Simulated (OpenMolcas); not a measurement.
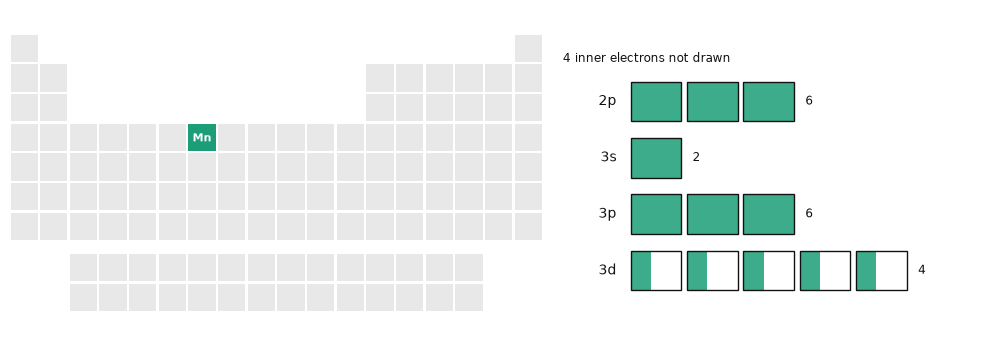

Left, the place of manganese in the periodic table; right, the outer shells of the leading configuration of the lowest level: a box for each of the 2l + 1 orbitals, shaded by the share of the shell that is filled, with the electron count at the right.

Multiconfigurational calculation for Mn³⁺ (part 1 of 2)

System: Mn³⁺, among 6 point charges of −2 e at 2.17 Å, octahedron (Oh), whose field is part of the energies.
Method: state-averaged CASSCF, active space 4 electrons in the shell 3d, basis ANO-RCC-VTZP, DKH2 scalar Hamiltonian, spin-orbit coupling by RASSI with atomic mean-field integrals (OpenMolcas).

**The input**
```
&GATEWAY
Coord
1

Mn 0.0 0.0 0.0
Basis=ANO-RCC-VTZP
Group=XYZ
NoMove
AngMom=0.0 0.0 0.0
AMFI
XField
3 Angstrom 0
2.170000 0.000000 0.000000 -2.000000
0.000000 2.170000 0.000000 -2.000000
0.000000 0.000000 2.170000 -2.000000
&SEWARD
&RASSCF
FileOrb=start.orb
Symmetry=1
Spin=5
nActEl=4 0 0
Inactive=3 6
Ras2=5 0
CIRoot=5 5 1
SDav=5
CIMx=300
Iter=120 100
PrWF=0.3
OrbListing=Nothing
MaxOrb=0
>>> COPY $Project.JobIph JOB001
&RASSCF
FileOrb=start.orb
Symmetry=1
Spin=3
nActEl=4 0 0
Inactive=3 6
Ras2=5 0
CIRoot=45 45 1
SDav=45
CIMx=300
Iter=120 100
PrWF=0.3
OrbListing=Nothing
MaxOrb=0
>>> COPY $Project.JobIph JOB002
&RASSCF
FileOrb=start.orb
Symmetry=1
Spin=1
nActEl=4 0 0
Inactive=3 6
Ras2=5 0
CIRoot=50 50 1
SDav=50
CIMx=300
Iter=120 100
PrWF=0.3
OrbListing=Nothing
MaxOrb=0
>>> COPY $Project.JobIph JOB003
&RASSI
NrOfJobIphs=3 5 45 50
1 2 3 4 5
1 2 3 4 5 6 7 8 9 10 11 12 13 14 15 16 17 18 19 20 21 22 23 24 25 26 27
28 29 30 31 32 33 34 35 36 37 38 39 40 41 42 43 44 45
1 2 3 4 5 6 7 8 9 10 11 12 13 14 15 16 17 18 19 20 21 22 23 24 25 26 27
28 29 30 31 32 33 34 35 36 37 38 39 40 41 42 43 44 45 46 47 48 49 50
IphNames
JOB001
JOB002
JOB003
EJob
SpinOrbit
DIPRint=1.0
SOCoupling=1000.0
Subsets=2
Property=9
'ANGMOM' 1 'ANGMOM' 2 'ANGMOM' 3 'MLTPL  1' 1 'MLTPL  1' 2 'MLTPL  1' 3
'AMFI' 1 'AMFI' 2 'AMFI' 3
SOProperty=3
'ANGMOM' 1 'ANGMOM' 2 'ANGMOM' 3
```

The file start.orb holds starting orbitals from an earlier step. A driver script formed the levels outside the program, from RASSI's spin-orbit matrix and the active-space energies, averaged over the components of each term or state.

Hardware: 1 thread of AMD EPYC (Zen 4), 64 GiB of memory available, shared host.

Run as:
```bash
OMP_NUM_THREADS=1 MOLCAS_MEM=1689 MOLCAS_PROJECT=a pymolcas a.inp > a.log  # once for each step of the input, in one work folder
```

**Log (extracts)**
```
--- SEWARD ---
Basis set label: MN.ANO-RCC...6S5P3D2F1G.

      Electronic valence basis set:
      ------------------
      Associated Effective Charge  25.000000 au
      Associated Actual Charge     25.000000 au
      Nuclear Model: Point charge

      Shell  nPrim  nBasis  Cartesian Spherical Contaminant
         s      21       6        X
         p      15       5        X
         d      10       3                 X
         f       6       2                 X
         g       4       1                 X
                  Relativistic Douglas-Kroll-Hess integrals:
                    - DKH order of Hamiltonian: 2
                    - DKH order of Properties : 0
                  Atomic mean-field integrals
--- RASSCF ---
Wave function specifications:
      -----------------------------

      Number of closed shell electrons          18
      Number of electrons in active shells       4
      Max number of holes in RAS1 space          0
      Max nr of electrons in RAS3 space          0
      Number of inactive orbitals                9
      Number of active orbitals                  5
      Number of secondary orbitals              45
      Spin quantum number                      2.0
      State symmetry                             1
Orbital specifications:
      -----------------------

      Symmetry species                           1   2
                                                ag  au
      Frozen orbitals                            0   0
      Inactive orbitals                          3   6
      Active orbitals                            5   0
      RAS1 orbitals                              0   0
      RAS2 orbitals                              5   0
      RAS3 orbitals                              0   0
      Secondary orbitals                        22  23
      Deleted orbitals                           0   0
      Number of basis functions                 30  29
      Number of CSFs                             5
      Number of root(s) required                 5
      Iter CI   SX   CI       RASSCF       Energy    max ROT     max BLB   max BLB  Level Ln srch  Step   QN
          iter iter root      energy       change     param      element    value   shift minimum  type update
 Nr of preliminary CI iterations:   1
      Total energies have been shifted. Add                -1000.00 au
        1   1   10    0  -164.00232634    0.00E+00  -1.87E-01*   5  11 2 -3.32E-01*  0.00   0.00    SX    NO
        2   1   11    0  -164.16069178   -1.58E-01*  5.24E-02    4  10 2  2.25E-01*  0.24   0.00    SX    NO
        3   1   10    0  -164.18419544   -2.35E-02*  2.84E-02    5  11 2 -8.45E-02*  0.11   0.00    SX    NO
        4   1   10    0  -164.18833753   -4.14E-03* -1.53E-02    6  12 2  4.51E-02*  0.17   0.00    SX    NO
        5   1   10    0  -164.18945713   -1.12E-03*  5.14E-03    4  10 2 -2.19E-02*  0.14   0.67    QN   YES
        6   1    7    0  -164.18981748   -3.60E-04* -5.87E-05    5  11 2 -3.02E-04*  0.15   1.01    QN   YES
        7   1    5    0  -164.18981756   -7.71E-08*  1.20E-05    5  18 1  1.03E-05   0.15   0.97    QN   YES
        8   1    4    0  -164.18981756   -5.73E-10  -1.65E-06    4  10 2  2.31E-06   0.15   0.90    QN   YES
      Convergence after  8 iterations
        9   1    4    0  -164.18981756   -1.52E-11  -1.65E-06    3  10 1  3.40E-07   0.15   0.90    QN   YES
      Natural orbitals and occupation numbers for root  1
      sym 1:   1.000000   1.000000   0.000000   1.000000   1.000000
      Natural orbitals and occupation numbers for root  2
      sym 1:   1.000000   1.000000   0.000000   1.000000   1.000000
      Natural orbitals and occupation numbers for root  3
      sym 1:   1.000000   1.000000   1.000000   0.000000   1.000000
::    RASSCF root number  1 Total energy:  -1164.19604686
::    RASSCF root number  2 Total energy:  -1164.19604686
::    RASSCF root number  3 Total energy:  -1164.18566469
::    RASSCF root number  4 Total energy:  -1164.18566469
::    RASSCF root number  5 Total energy:  -1164.18566469
--- RASSCF ---
Wave function specifications:
      -----------------------------

      Number of closed shell electrons          18
      Number of electrons in active shells       4
      Max number of holes in RAS1 space          0
      Max nr of electrons in RAS3 space          0
      Number of inactive orbitals                9
      Number of active orbitals                  5
      Number of secondary orbitals              45
      Spin quantum number                      1.0
      State symmetry                             1
Orbital specifications:
      -----------------------

      Symmetry species                           1   2
                                                ag  au
      Frozen orbitals                            0   0
      Inactive orbitals                          3   6
      Active orbitals                            5   0
      RAS1 orbitals                              0   0
      RAS2 orbitals                              5   0
      RAS3 orbitals                              0   0
      Secondary orbitals                        22  23
      Deleted orbitals                           0   0
      Number of basis functions                 30  29
      Number of CSFs                            45
      Number of root(s) required                45
      Iter CI   SX   CI       RASSCF       Energy    max ROT     max BLB   max BLB  Level Ln srch  Step   QN
          iter iter root      energy       change     param      element    value   shift minimum  type update
 Nr of preliminary CI iterations:   1
      Total energies have been shifted. Add                -1000.00 au
        1   1    8    0  -164.02584565    0.00E+00   1.71E-02    4  12 1 -1.69E-02*  0.15   0.00    SX    NO
        2   1    9    0  -164.02680732   -9.62E-04*  4.65E-03    5  10 2 -1.71E-02*  0.13   0.00    SX    NO
        3   1    9    0  -164.02692281   -1.15E-04*  2.69E-03    5  10 2  6.00E-03*  0.14   0.00    SX    NO
        4   1    8    0  -164.02694988   -2.71E-05*  1.26E-03    5  10 2 -3.73E-03*  0.13   0.00    SX    NO
        5   1    8    0  -164.02695699   -7.11E-06* -4.41E-04    5  10 2  1.83E-03*  0.13   0.66    QN   YES
        6   1    5    0  -164.02695965   -2.66E-06*  4.90E-06    3  11 1  1.30E-05   0.13   1.00    QN   YES
        7   1    4    0  -164.02695965   -3.61E-10   6.88E-07    3  11 1  3.56E-06   0.13   1.22    QN   YES
      Convergence after  7 iterations
        8   1    4    0  -164.02695965   -1.43E-11   6.88E-07    5  10 2 -1.06E-07   0.13   1.22    QN   YES
      Natural orbitals and occupation numbers for root  1
      sym 1:   0.335235   0.995340   0.153338   0.995929   1.520158
      Natural orbitals and occupation numbers for root  2
      sym 1:   1.527423   1.001422   0.313598   0.988475   0.169082
      Natural orbitals and occupation numbers for root  3
      sym 1:   0.988364   0.168451   0.314430   1.527196   1.001558
::    RASSCF root number  1 Total energy:  -1164.09299263
::    RASSCF root number  2 Total energy:  -1164.09299263
::    RASSCF root number  3 Total energy:  -1164.09299263
::    RASSCF root number  4 Total energy:  -1164.08817036
::    RASSCF root number  5 Total energy:  -1164.08817036
::    RASSCF root number  6 Total energy:  -1164.08288701
::    RASSCF root number  7 Total energy:  -1164.08288701
::    RASSCF root number  8 Total energy:  -1164.08288701
::    RASSCF root number  9 Total energy:  -1164.08233159
::    RASSCF root number 10 Total energy:  -1164.08233159
::    RASSCF root number 11 Total energy:  -1164.08233159
::    RASSCF root number 12 Total energy:  -1164.07285831
::    RASSCF root number 13 Total energy:  -1164.07285831
::    RASSCF root number 14 Total energy:  -1164.07285831
::    RASSCF root number 15 Total energy:  -1164.07241033
::    RASSCF root number 16 Total energy:  -1164.06748535
::    RASSCF root number 17 Total energy:  -1164.06748535
::    RASSCF root number 18 Total energy:  -1164.06748535
::    RASSCF root number 19 Total energy:  -1164.06246456
::    RASSCF root number 20 Total energy:  -1164.05840984
::    RASSCF root number 21 Total energy:  -1164.05840984
::    RASSCF root number 22 Total energy:  -1164.05840984
::    RASSCF root number 23 Total energy:  -1164.05672308
::    RASSCF root number 24 Total energy:  -1164.05672308
::    RASSCF root number 25 Total energy:  -1164.05625203
::    RASSCF root number 26 Total energy:  -1164.05625203
::    RASSCF root number 27 Total energy:  -1164.05625203
::    RASSCF root number 28 Total energy:  -1164.04849054
::    RASSCF root number 29 Total energy:  -1164.04849054
::    RASSCF root number 30 Total energy:  -1164.04849054
--- RASSCF ---
Wave function specifications:
      -----------------------------

      Number of closed shell electrons          18
      Number of electrons in active shells       4
      Max number of holes in RAS1 space          0
      Max nr of electrons in RAS3 space          0
      Number of inactive orbitals                9
      Number of active orbitals                  5
      Number of secondary orbitals              45
      Spin quantum number                      0.0
      State symmetry                             1
Orbital specifications:
      -----------------------

      Symmetry species                           1   2
                                                ag  au
      Frozen orbitals                            0   0
      Inactive orbitals                          3   6
      Active orbitals                            5   0
      RAS1 orbitals                              0   0
      RAS2 orbitals                              5   0
      RAS3 orbitals                              0   0
      Secondary orbitals                        22  23
      Deleted orbitals                           0   0
      Number of basis functions                 30  29
      Number of CSFs                            50
      Number of root(s) required                50
      Iter CI   SX   CI       RASSCF       Energy    max ROT     max BLB   max BLB  Level Ln srch  Step   QN
          iter iter root      energy       change     param      element    value   shift minimum  type update
 Nr of preliminary CI iterations:   1
      Total energies have been shifted. Add                -1000.00 au
        1   1    7    0  -163.94609082    0.00E+00   6.50E-03    6  14 1 -6.98E-03*  0.13   0.00    SX    NO
        2   1    9    0  -163.94633417   -2.43E-04*  1.74E-03    6  10 2 -8.65E-03*  0.12   0.00    SX    NO
        3   1    8    0  -163.94636365   -2.95E-05*  1.01E-03    6  10 2  3.17E-03*  0.13   0.00    SX    NO
        4   1    8    0  -163.94637088   -7.23E-06* -4.88E-04    6  10 2 -1.97E-03*  0.12   0.00    SX    NO
        5   1    8    0  -163.94637287   -1.99E-06*  1.73E-04    6  10 2  9.95E-04*  0.13   0.65    QN   YES
        6   1    5    0  -163.94637365   -7.84E-07* -1.39E-06    3  11 1  6.47E-06   0.13   1.00    QN   YES
        7   1    3    0  -163.94637365   -6.73E-11  -2.31E-07    3  11 1  1.58E-06   0.13   1.30    QN   YES
      Convergence after  7 iterations
        8   1    3    0  -163.94637365   -3.87E-12  -2.31E-07    6  13 2 -1.18E-07   0.13   1.30    QN   YES
      Natural orbitals and occupation numbers for root  1
      sym 1:   1.307684   0.857353   0.339656   1.228130   0.267178
      Natural orbitals and occupation numbers for root  2
      sym 1:   1.404759   0.954427   0.267178   1.033981   0.339656
      Natural orbitals and occupation numbers for root  3
      sym 1:   0.728240   0.254244   0.155409   1.579700   1.282406
::    RASSCF root number  1 Total energy:  -1164.04035739
::    RASSCF root number  2 Total energy:  -1164.04035739
::    RASSCF root number  3 Total energy:  -1164.04016064
::    RASSCF root number  4 Total energy:  -1164.04016064
::    RASSCF root number  5 Total energy:  -1164.04016064
::    RASSCF root number  6 Total energy:  -1164.03521482
::    RASSCF root number  7 Total energy:  -1164.03173234
::    RASSCF root number  8 Total energy:  -1164.03173234
::    RASSCF root number  9 Total energy:  -1164.03173234
::    RASSCF root number 10 Total energy:  -1164.03110416
::    RASSCF root number 11 Total energy:  -1164.03010978
::    RASSCF root number 12 Total energy:  -1164.03010978
::    RASSCF root number 13 Total energy:  -1164.03010978
::    RASSCF root number 14 Total energy:  -1164.02424417
::    RASSCF root number 15 Total energy:  -1164.02424417
::    RASSCF root number 16 Total energy:  -1164.02424417
::    RASSCF root number 17 Total energy:  -1164.01916956
::    RASSCF root number 18 Total energy:  -1164.01916956
::    RASSCF root number 19 Total energy:  -1164.01136811
::    RASSCF root number 20 Total energy:  -1164.01136811
::    RASSCF root number 21 Total energy:  -1164.01136811
::    RASSCF root number 22 Total energy:  -1164.00902868
::    RASSCF root number 23 Total energy:  -1163.98885638
::    RASSCF root number 24 Total energy:  -1163.98819092
::    RASSCF root number 25 Total energy:  -1163.98819092
::    RASSCF root number 26 Total energy:  -1163.97535998
::    RASSCF root number 27 Total energy:  -1163.97535998
::    RASSCF root number 28 Total energy:  -1163.97535998
::    RASSCF root number 29 Total energy:  -1163.94852726
::    RASSCF root number 30 Total energy:  -1163.94852726
```

(Continued in part 2.) Outcome of the run: converged.

Time and hardware: the OpenMolcas run behind this took 27 s on one thread of AMD EPYC 9R14 (Zen 4). The machine was shared with other jobs, which can slow a run.
